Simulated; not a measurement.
Single-point calculation of EuSnHg (part 1 of 2)

EuSnHg (6 atoms in the cell), computed with DFT r2SCAN, scalar-relativistic, plane waves, PAW, spin-polarised.

The structure derives from a Materials Project entry. Figures and captions count atoms from 1; the log counts them from 0 in places.

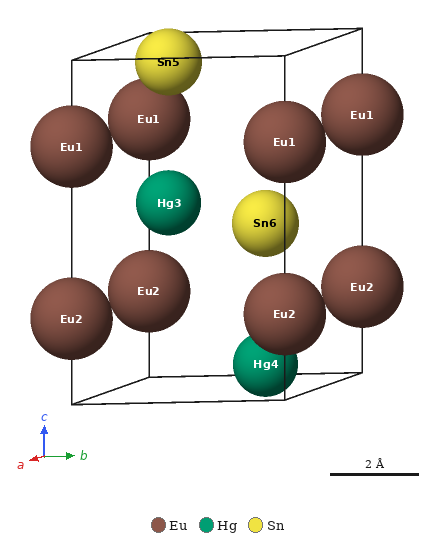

Figure 1. The structure as given in the input (spheres-only view of the cell of the calculation, seen slightly off an axis; atoms are numbered from 1 in the order of the input). An atom can appear more than once, as a periodic image.

**Input**
```yaml
crystal:
  lattice:
    - [4.94403817, 0.0, 0.0]
    - [-2.47201908, 4.28166265, 0.0]
    - [0.0, 0.0, 7.95731692]
  atoms:
    - { symbol: Eu, position: [0.0, 0.0, 0.74985682], spin: 7.0 }
    - { symbol: Eu, position: [0.0, 0.0, 0.24985682], spin: 7.0 }
    - { symbol: Hg, position: [0.6666666667, 0.3333333333, 0.55545941] }
    - { symbol: Hg, position: [0.3333333333, 0.6666666667, 0.05545941] }
    - { symbol: Sn, position: [0.6666666667, 0.3333333333, 0.96469022] }
    - { symbol: Sn, position: [0.3333333333, 0.6666666667, 0.46469022] }
basis:
  ecutwfc: 500
kpoints:
  mp_grid: { grid: [6, 6, 2] }
hamiltonian:
  xc: r2scan
scf:
  occupations: { method: gaussian, width: 0.1 }
  lower_state_search: "off"
output:
  forces: true
  stress: true
  eigenvalues: true
  populations: true
  hubbard: { sites: [{ species: Eu, l: f }] }
magnetization:
  spin_polarized: true
```

Command:
```bash
dft run input.yaml --threads 8 --pin off --max-ram 14336MiB --backend cpu --events-out ev --progress --plain --runs-dir out
```

**Log**
```
Eu: projections on atomic orbitals take those of the free atom [Kr 4d10] 4f7 5s2 5p6 5d0 6s2, of charge +0.00 (hamiltonian.pseudopotentials.projection_atoms); the dataset's partial waves leave at most 1.0e-3 of an orbital's norm unspanned inside its sphere
Engine: dft, x86_64-unknown-linux-gnu
Pseudopotentials: kind: paw
Pseudopotential: Eu, paw, valence charge 17, recommended cutoff 500 eV (meta_gga), Eu.paw
Pseudopotential: Hg, paw, valence charge 20, recommended cutoff 500 eV (meta_gga), Hg.paw
Pseudopotential: Sn, paw, valence charge 14, recommended cutoff 500 eV (meta_gga), Sn.paw
Functional definition: r2SCAN
  parameter k0 = 0.174
  parameter k1 = 0.065
  parameter a1 = 4.9479
  exchange = r2scan_x(k0 = k0, k1 = k1, a1 = a1)
  correlation = r2scan_c
Crystal: 6 atoms, lattice volume = 168.446 Å³
Basis set: ecut = 500 eV, 4247 PW (Γ), exchange–correlation on 160×160×240 points (64 copies of the dense FFT grid, shifted against one another)
Bands: 70, of which v1, the nominal top of the filled ones, is band 51 counted from 1 (50 counted from 0)
Symmetry: 12 space group operations
Space group: P63mc (ITA 186), of the structure as read, at distance tolerance 5.5e-5 Å
Magnetic group: BNS 186.203 (UNI 1433), of the structure as read, at distance tolerance 5.5e-5 Å
k-points: 14 of 72
Non-local potential: Eu, projectors of the file, l = 0: 3, l = 1: 2, l = 2: 2, l = 3: 3
Non-local potential: Hg, projectors of the file, l = 0: 3, l = 1: 2, l = 2: 2, l = 3: 1
Non-local potential: Sn, projectors of the file, l = 0: 2, l = 1: 2, l = 2: 2, l = 3: 2
PAW form: soft (Blöchl's): semilocal exchange-correlation on the pseudo side does not see the compensation charge
PAW frozen core: Eu, regenerated for the run's functional (the file was generated under x = pbe(κ = 0.804, μ = 0.2195149727645171), c = pbe(β = 0.06672455060314922))
PAW frozen core: Hg, regenerated for the run's functional (the file was generated under x = pbe(κ = 0.804, μ = 0.2195149727645171), c = pbe(β = 0.06672455060314922))
PAW frozen core: Sn, regenerated for the run's functional (the file was generated under x = pbe(κ = 0.804, μ = 0.2195149727645171), c = pbe(β = 0.06672455060314922))
PAW one-centre angular grid: Eu, 2702 points (default); XC on 160 Gauss nodes
PAW one-centre angular grid: Hg, 590 points (default); XC on 160 Gauss nodes
PAW one-centre angular grid: Sn, 590 points (default); XC on 249 of its mesh's 2787 points in the sphere
Initial density: superposition of atomic densities (chi_scale 0.1, normalization cell)
Starting moments: Σ|m| = 14 μB on 2 of 6 sites
Initial wavefunctions: pseudopotential atomic-orbital guess
Functional: x = r2scan, c = r2scan; τ floored in thin density (d = 2e-4 eV/Å³)
SCF iter   1: F=-57290.974418 eV  HF=-57290.320204 eV  |F-HF|=6.54e-1  |Δ(HF+E_count)|=         —  Δρ=2.25e-1 (↑2.25e-1 ↓1.69e-1)  dr2=9.46e0  dr2_τ=6.50e-1  dr2_m=5.91e1  M=14.337 μB ∫|m|=15.054 μB  β_m=1.00  ethr=3.10e-3  ⟨swp⟩=6.3  Hψ=7163  notcnv=0
preconditioner: auto → Kerker (q_TF=auto, 2.509 Å⁻¹)  [metal: Δε(μ)=0.053 eV  Ē_g=13.495 eV  σ=0.100 eV  W_gap=0.29  n_scr=36 (ndim 8)  ℏωp=25.9 eV  f_vac=0.000  D(μ)=1.33/eV (n_scr^D=2)]
spin=Collinear: Kerker preconditioning applied to the charge; magnetization (m = ρ↑ − ρ↓) channel mixes plain (no charge-response kernel on spin).
SCF iter   2: F=-57294.540952 eV  HF=-57274.843896 eV  |F-HF|=1.97e1  |Δ(HF+E_count)|=    1.55e1  Δρ=4.62e-2 (↑4.62e-2 ↓2.26e-2)  dr2=2.82e0  dr2_τ=1.22e-1  dr2_m=1.53e0  M=14.091 μB ∫|m|=14.679 μB  β_m=1.00  ethr=3.10e-3  ⟨swp⟩=3.6  Hψ=4952  notcnv=0  defer=178  κ⁻¹=1.0e0(r=1)
SCF iter   3: F=-57295.720051 eV  HF=-57280.597867 eV  |F-HF|=1.51e1  |Δ(HF+E_count)|=    5.75e0  Δρ=7.15e-3 (↑7.15e-3 ↓5.76e-3)  dr2=3.24e-1  dr2_τ=8.33e-3  dr2_m=6.79e-3  M=14.028 μB ∫|m|=14.402 μB  β_m=0.30  ethr=2.77e-3  ⟨swp⟩=4.4  Hψ=4443  notcnv=0  defer=207  κ⁻¹=7.2e-3(r=2)
SCF iter   4: F=-57296.289224 eV  HF=-57288.750113 eV  |F-HF|=7.54e0  |Δ(HF+E_count)|=    8.15e0  Δρ=1.17e-2 (↑1.17e-2 ↓5.40e-3)  dr2=4.79e-1  dr2_τ=1.09e-2  dr2_m=3.09e-2  M=14.049 μB ∫|m|=14.476 μB  β_m=1.00  ethr=3.17e-4  ⟨swp⟩=3.5  Hψ=3904  notcnv=0  defer=211  κ⁻¹=3.6e-3(r=3)
SCF iter   5: F=-57296.946357 eV  HF=-57293.474505 eV  |F-HF|=3.47e0  |Δ(HF+E_count)|=    4.72e0  Δρ=4.67e-3 (↑3.56e-3 ↓4.67e-3)  dr2=1.26e-1  dr2_τ=6.26e-3  dr2_m=4.26e-3  M=14.033 μB ∫|m|=14.389 μB  β_m=1.00  ethr=3.17e-4  ⟨swp⟩=3.1  Hψ=3885  notcnv=0  defer=219  κ⁻¹=3.8e-4(r=4)
SCF iter   6: F=-57294.208969 eV  HF=-57295.492497 eV  |F-HF|=1.28e0  |Δ(HF+E_count)|=    2.02e0  Δρ=4.27e-2 (↑4.27e-2 ↓1.31e-3)  dr2=2.79e0  dr2_τ=4.30e-3  dr2_m=7.25e-1  M=13.806 μB ∫|m|=13.962 μB  β_m=0.30  ethr=1.24e-4  ⟨swp⟩=4.4  Hψ=4978  notcnv=0  defer=220  κ⁻¹=1.1e-4(r=5)
SCF iter   7: F=-57297.222188 eV  HF=-57296.117774 eV  |F-HF|=1.10e0  |Δ(HF+E_count)|=   6.25e-1  Δρ=2.67e-3 (↑2.52e-3 ↓2.67e-3)  dr2=2.77e-2  dr2_τ=6.66e-3  dr2_m=2.78e-3  M=14.020 μB ∫|m|=14.295 μB  β_m=1.00  ethr=1.24e-4  ⟨swp⟩=4.2  Hψ=4030  notcnv=0  defer=211  κ⁻¹=1.4e-5(r=6)
SCF iter   8: F=-57297.288019 eV  HF=-57296.716943 eV  |F-HF|=5.71e-1  |Δ(HF+E_count)|=   5.99e-1  Δρ=1.35e-3 (↑1.35e-3 ↓1.23e-3)  dr2=7.91e-3  dr2_τ=9.90e-4  dr2_m=5.20e-4  M=14.025 μB ∫|m|=14.312 μB  β_m=1.00  ethr=2.71e-5  ⟨swp⟩=2.1  Hψ=3646  notcnv=0  defer=210  κ⁻¹=1.3e-5(r=7)
SCF iter   9: F=-57297.311974 eV  HF=-57297.026207 eV  |F-HF|=2.86e-1  |Δ(HF+E_count)|=   3.09e-1  Δρ=1.31e-3 (↑1.31e-3 ↓5.11e-4)  dr2=3.93e-3  dr2_τ=2.75e-4  dr2_m=6.10e-4  M=14.029 μB ∫|m|=14.331 μB  β_m=1.00  ethr=7.75e-6  ⟨swp⟩=2.0  Hψ=3287  notcnv=0  defer=210  κ⁻¹=3.5e-6(r=8)
SCF iter  10: F=-57297.310630 eV  HF=-57297.187341 eV  |F-HF|=1.23e-1  |Δ(HF+E_count)|=   1.61e-1  Δρ=2.19e-3 (↑2.19e-3 ↓4.87e-4)  dr2=6.56e-3  dr2_τ=1.67e-4  dr2_m=2.58e-3  M=14.023 μB ∫|m|=14.300 μB  β_m=0.30  ethr=3.85e-6  ⟨swp⟩=2.8  Hψ=3441  notcnv=0  defer=210  κ⁻¹=1.1e-6(r=8)
SCF iter  11: F=-57297.328104 eV  HF=-57297.256560 eV  |F-HF|=7.15e-2  |Δ(HF+E_count)|=   6.92e-2  Δρ=9.52e-4 (↑9.52e-4 ↓5.02e-4)  dr2=1.63e-3  dr2_τ=1.32e-4  dr2_m=4.77e-4  M=14.028 μB ∫|m|=14.323 μB  β_m=1.00  ethr=3.85e-6  ⟨swp⟩=2.3  Hψ=3319  notcnv=0  defer=210  κ⁻¹=9.0e-7(r=8)
SCF iter  12: F=-57297.331200 eV  HF=-57297.296645 eV  |F-HF|=3.46e-2  |Δ(HF+E_count)|=   4.01e-2  Δρ=6.12e-4 (↑6.12e-4 ↓3.58e-4)  dr2=1.29e-3  dr2_τ=5.14e-5  dr2_m=1.01e-4  M=14.028 μB ∫|m|=14.321 μB  β_m=1.00  ethr=1.60e-6  ⟨swp⟩=2.0  Hψ=3352  notcnv=0  defer=210  κ⁻¹=4.4e-8(r=8)
SCF iter  13: F=-57297.333429 eV  HF=-57297.317345 eV  |F-HF|=1.61e-2  |Δ(HF+E_count)|=   2.07e-2  Δρ=2.68e-4 (↑2.68e-4 ↓2.55e-4)  dr2=3.19e-4  dr2_τ=2.55e-5  dr2_m=3.74e-5  M=14.027 μB ∫|m|=14.316 μB  β_m=1.00  ethr=1.26e-6  ⟨swp⟩=2.1  Hψ=3186  notcnv=0  defer=210  κ⁻¹=8.5e-8(r=8)
SCF iter  14: F=-57297.334302 eV  HF=-57297.326833 eV  |F-HF|=7.47e-3  |Δ(HF+E_count)|=   9.49e-3  Δρ=1.59e-4 (↑1.02e-4 ↓1.59e-4)  dr2=4.21e-5  dr2_τ=1.13e-5  dr2_m=1.92e-5  M=14.027 μB ∫|m|=14.314 μB  β_m=1.20  ethr=3.13e-7  ⟨swp⟩=2.0  Hψ=3071  notcnv=0  defer=210
Mixer restart at iter 14: flushing history
spin-set hold released at iteration 14 (site moments contracting): the magnetisation degrees of freedom join the quasi-Newton model from the next iteration; the mixer history was flushed
SCF iter  15: F=-57297.334709 eV  HF=-57297.331036 eV  |F-HF|=3.67e-3  |Δ(HF+E_count)|=   4.20e-3  Δρ=1.19e-4 (↑1.02e-4 ↓1.19e-4)  dr2=4.93e-6  dr2_τ=3.40e-6  dr2_m=1.82e-5  M=14.027 μB ∫|m|=14.313 μB  β_m=1.20  ethr=4.13e-8  ⟨swp⟩=2.8  Hψ=3215  notcnv=0  defer=210  κ⁻¹=1.0e0(r=1)
SCF iter  16: F=-57297.334870 eV  HF=-57297.333502 eV  |F-HF|=1.37e-3  |Δ(HF+E_count)|=   2.47e-3  Δρ=4.16e-5 (↑3.21e-5 ↓4.16e-5)  dr2=4.65e-6  dr2_τ=1.99e-6  dr2_m=1.53e-6  M=14.027 μB ∫|m|=14.313 μB  β_m=1.20  ethr=4.83e-9  ⟨swp⟩=3.1  Hψ=3714  notcnv=0  defer=210  κ⁻¹=2.9e-1(r=2)
SCF iter  17: F=-57297.334958 eV  HF=-57297.334841 eV  |F-HF|=1.17e-4  |Δ(HF+E_count)|=   1.34e-3  Δρ=1.49e-5 (↑1.49e-5 ↓1.16e-5)  dr2=8.53e-7  dr2_τ=7.22e-8  dr2_m=7.61e-8  M=14.027 μB ∫|m|=14.312 μB  β_m=1.20  ethr=4.56e-9  ⟨swp⟩=3.0  Hψ=3795  notcnv=0  defer=210  κ⁻¹=1.1e-2(r=3)
SCF iter  18: F=-57297.334967 eV  HF=-57297.334970 eV  |F-HF|=3.17e-6  |Δ(HF+E_count)|=   1.29e-4  Δρ=2.55e-5 (↑2.55e-5 ↓7.25e-6)  dr2=8.25e-7  dr2_τ=3.95e-9  dr2_m=1.68e-7  M=14.027 μB ∫|m|=14.312 μB  β_m=1.20  ethr=8.36e-10  ⟨swp⟩=3.1  Hψ=3617  notcnv=0  defer=210  κ⁻¹=6.6e-3(r=4)
SCF iter  19: F=-57297.334967 eV  HF=-57297.334968 eV  |F-HF|=9.22e-7  |Δ(HF+E_count)|=   2.18e-6  Δρ=2.22e-5 (↑2.22e-5 ↓6.33e-6)  dr2=7.64e-7  dr2_τ=2.04e-9  dr2_m=1.12e-7  M=14.027 μB ∫|m|=14.312 μB  β_m=1.20  ethr=8.09e-10  ⟨swp⟩=2.0  Hψ=2826  notcnv=0  defer=210  κ⁻¹=3.5e-4(r=5)
SCF iter  20: F=-57297.334967 eV  HF=-57297.334961 eV  |F-HF|=6.18e-6  |Δ(HF+E_count)|=   7.17e-6  Δρ=6.56e-6 (↑6.56e-6 ↓3.52e-6)  dr2=3.99e-8  dr2_τ=5.08e-9  dr2_m=2.93e-8  M=14.027 μB ∫|m|=14.312 μB  β_m=1.20  ethr=9.80e-11  ⟨swp⟩=12.3  Hψ=11976  notcnv=0  κ⁻¹=4.0e-5(r=6)
SCF iter  21: F=-57297.334967 eV  HF=-57297.334965 eV  |F-HF|=2.44e-6  |Δ(HF+E_count)|=   4.01e-6  Δρ=3.18e-6 (↑3.18e-6 ↓2.54e-6)  dr2=1.06e-8  dr2_τ=2.00e-9  dr2_m=9.01e-9  M=14.027 μB ∫|m|=14.312 μB  β_m=1.20  ethr=3.91e-11  ⟨swp⟩=4.5  Hψ=6540  notcnv=0  κ⁻¹=1.4e-5(r=7)
SCF iter  22: F=-57297.334967 eV  HF=-57297.334966 eV  |F-HF|=6.13e-7  |Δ(HF+E_count)|=   1.96e-6  Δρ=1.88e-6 (↑1.88e-6 ↓8.43e-7)  dr2=2.12e-9  dr2_τ=5.20e-10  dr2_m=2.52e-9  M=14.027 μB ∫|m|=14.312 μB  β_m=1.20  ethr=1.03e-11  ⟨swp⟩=5.9  Hψ=7328  notcnv=0  κ⁻¹=3.1e-6(r=8)
SCF iter  23: F=-57297.334967 eV  HF=-57297.334967 eV  |F-HF|=3.55e-7  |Δ(HF+E_count)|=   2.81e-7  Δρ=1.61e-6 (↑1.61e-6 ↓6.65e-7)  dr2=1.88e-9  dr2_τ=3.17e-10  dr2_m=1.80e-9  M=14.027 μB ∫|m|=14.312 μB  β_m=1.20  ethr=2.08e-12  ⟨swp⟩=3.0  Hψ=4413  notcnv=0  κ⁻¹=5.5e-6(r=8)
SCF iter  24: F=-57297.334967 eV  HF=-57297.334967 eV  |F-HF|=4.20e-8  |Δ(HF+E_count)|=   3.40e-7  Δρ=4.99e-7 (↑4.99e-7 ↓2.34e-7)  dr2=2.63e-10  dr2_τ=2.94e-11  dr2_m=1.76e-10  M=14.027 μB ∫|m|=14.312 μB  ethr=1.84e-12  ⟨swp⟩=3.6  Hψ=5212  notcnv=0
SCF 1 converged in 24 iterations: F = -57297.334967 eV  dr2 = 2.63e-10
  greatest PAW one-centre occupation: 1.001 electrons in one spin orbital (limit 2), on the Hg atom at site 3 (counted from 0), in its partial waves of l = 0
```

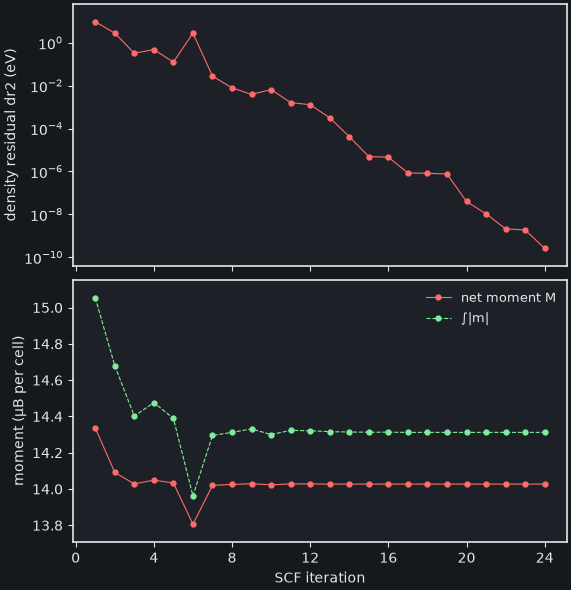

Figure 2. Convergence of the self-consistent field: density residual dr2 and magnetic moment against the SCF iteration. The residual comes down, with one marked jump up, by a factor of about 20, at step 6. The net moment goes from 14.3 to 14.0 μB per cell.

Cost: the r2SCAN single point behind this (6 atoms in its input) took 41 s on 8 threads of AMD EPYC 7R43 (Zen 3), with a peak memory of 1.4 GiB. The host was shared, and the program was a development build.
